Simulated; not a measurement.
# Infrared lines of MgO

Periclase (MgO) in the cubic space group Fm3̄m, a = 4.160 Å. The modes were computed with LDA by density-functional perturbation theory on 4 × 4 × 4 wavevectors (a plane-wave cutoff of 1143 eV and 12 × 12 × 12 k-points). Each line is drawn with a width of 12 cm⁻¹, chosen for the plot; the lines are those of transverse modes, and the longitudinal ones of polar modes lie higher.

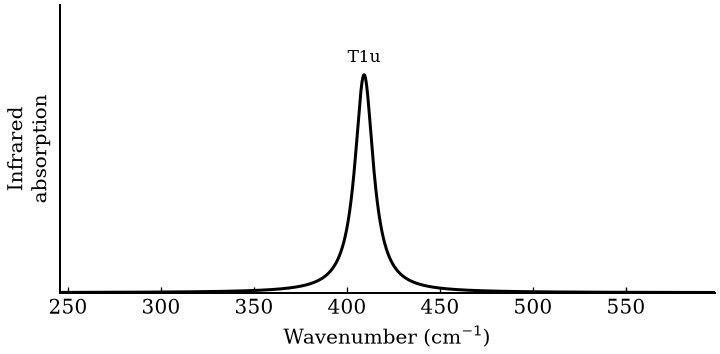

With two atoms in the primitive cell there are 3 optical modes. The two transverse ones lie at 409.2 cm⁻¹; the longitudinal one is lifted by its electric field. The vibrations raise the dielectric constant from 3.17 (electrons alone) to 9.75. By the Lyddane–Sachs–Teller relation the longitudinal partner of the single infrared mode then lies at 717 cm⁻¹.

Measured cost: 4.3 min on 4 threads of Arm Neoverse V1, shared host (DFPT phonons, LDA, MgO, 2 atoms, k-mesh 12×12×12, cutoff 1142.9 eV, q-mesh 4×4×4).
